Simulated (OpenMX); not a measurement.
System: CdSe.

The calculation's input:

```
System.CurrrentDirectory             ./
System.Name                          CdSe
DATA.PATH                            ./DFT_DATA13
level.of.stdout                      1
level.of.fileout                     1
Species.Number                       2
<Definition.of.Atomic.Species
  Cd  Cd7.0-s3p2d2           Cd_PBE13
  Se  Se7.0-s3p2d2           Se_PBE13
Definition.of.Atomic.Species>

Atoms.Number                         2
Atoms.SpeciesAndCoordinates.Unit     FRAC
<Atoms.SpeciesAndCoordinates
    1  Cd   -0.0077400000    0.0104390000    0.0035350000   6.000  6.000
    2  Se    0.2666130000    0.2505300000    0.2362150000   3.000  3.000
Atoms.SpeciesAndCoordinates>

Atoms.UnitVectors.Unit               Ang
<Atoms.UnitVectors
     0.0000000000    3.0702711986    3.0702711986
     3.0702711986    0.0000000000    3.0702711986
     3.0702711986    3.0702711986    0.0000000000
Atoms.UnitVectors>

scf.XcType                           GGA-PBE
scf.SpinPolarization                 off
scf.ElectronicTemperature            580.226
scf.energycutoff                     260.0
scf.maxIter                          100
scf.EigenvalueSolver                 band
scf.Kgrid                            5 5 5
scf.Mixing.Type                      rmm-diisk
scf.Init.Mixing.Weight               0.05
scf.Min.Mixing.Weight                0.001
scf.Max.Mixing.Weight                0.3
scf.Mixing.History                   25
scf.Mixing.StartPulay                8
scf.criterion                        1.0e-8
scf.stress.tensor                    on
MD.Type                              nomd
```

Run with:

```sh
openmx CdSe.dat -nt 1 > CdSe.std
```

Below, planes, directions and counts refer to the conventional cell (a = 4.34 Å, b = 4.34 Å, c = 4.34 Å, α = 60.00°, β = 60.00°, γ = 60.00°).

Space group P1; a structure from a database of computed crystals, not necessarily the ambient phase; changed on purpose from its base cell (atoms moved at random by about 0.05 A); not relaxed (largest force 0.6 eV/Å); computed pressure about 2 GPa in this cell.

The calculation used OpenMX 3.8.5, OpenMX Kohn-Sham DFT of a periodic cell, PBE, OpenMX 2013 PBE set.

**What will maps of the valence pseudo-density show?**

Cd–Se (2.70 Å): ρ is about 0.32 e/Å³ halfway.

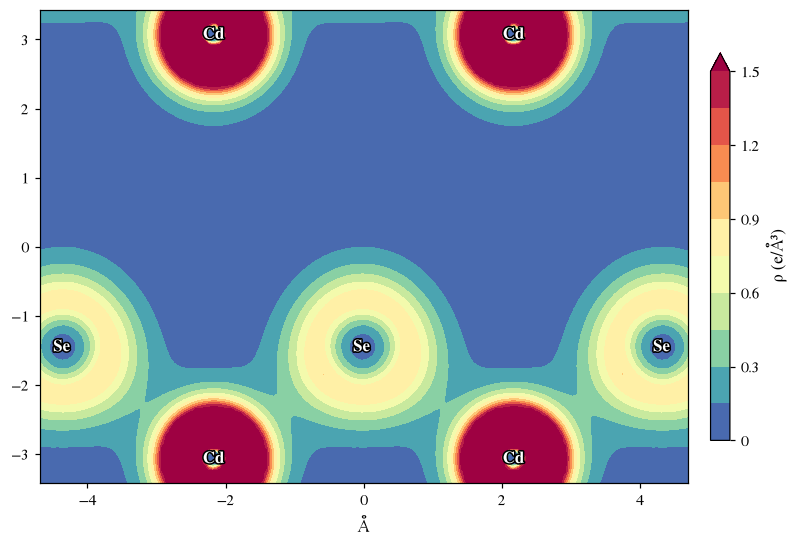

Computed valence pseudo-density on the (11̄0) plane of the conventional cell. 

The density is the valence pseudo-density of a pseudopotential calculation; it isn't the true density close to the nuclei.

The PBE single point behind this (2 atoms in its input) needed 29 s (wall time) on one thread of Arm Neoverse V1. The host was shared with other jobs.
